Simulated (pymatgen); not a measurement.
# Mn₃Si seen with X-rays and with neutrons

Mn₃Si (space group Fm3̄m, No. 225); a = 5.722 Å. Both patterns were computed from this one structure by kinematic theory, for Cu Kα radiation (1.5418 Å) and neutrons of 1.909 Å (nuclear scattering alone). The axis d doesn’t depend on the wavelength, so lines of the same planes stand at the same place.

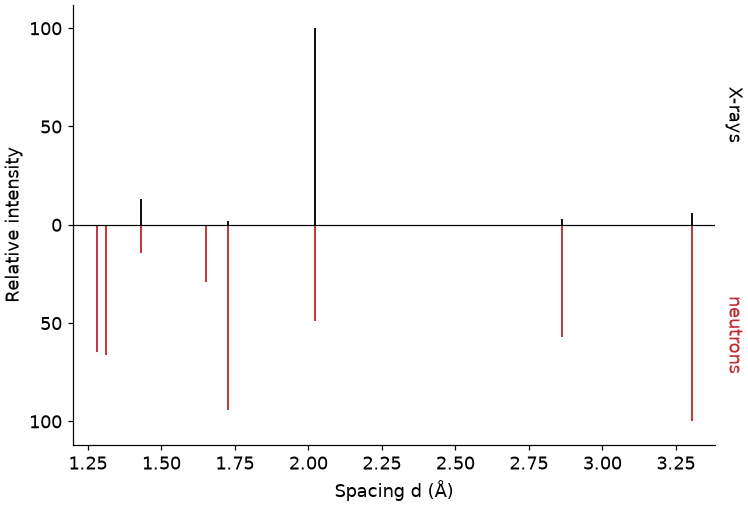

In the range that both cover, (220) (d = 2.023 Å) is the strongest line with X-rays and (111) (d = 3.304 Å) with neutrons. (111) goes from 6 % with X-rays to 100 % with neutrons. (220) goes from 100 % with X-rays to 49 % with neutrons. X-rays scatter from electrons, so Mn with 25 of them outweighs Si with 14, and the atoms' scattering falls off towards small d. Neutrons scatter from nuclei, without such a fall-off, and with scattering lengths that have nothing to do with the number of electrons: −3.7 fm for Mn and 4.1 fm for Si. The negative sign of Mn means a phase opposite to that of the other nuclei. The X-ray pattern was computed with B factors of 0.8 to 1.0 Å², the neutron pattern with the atoms at rest. Both patterns are scaled to their strongest line in the range shown; lines under about 1 % are missing.

Measured cost of the runs behind these results (pymatgen, Mn3Si), all on 1 thread of Arm Neoverse V2, shared host:

| run | wall time |
| --- | --- |
| X-ray powder pattern | 1.4 s |
| neutron powder pattern | 1.4 s |
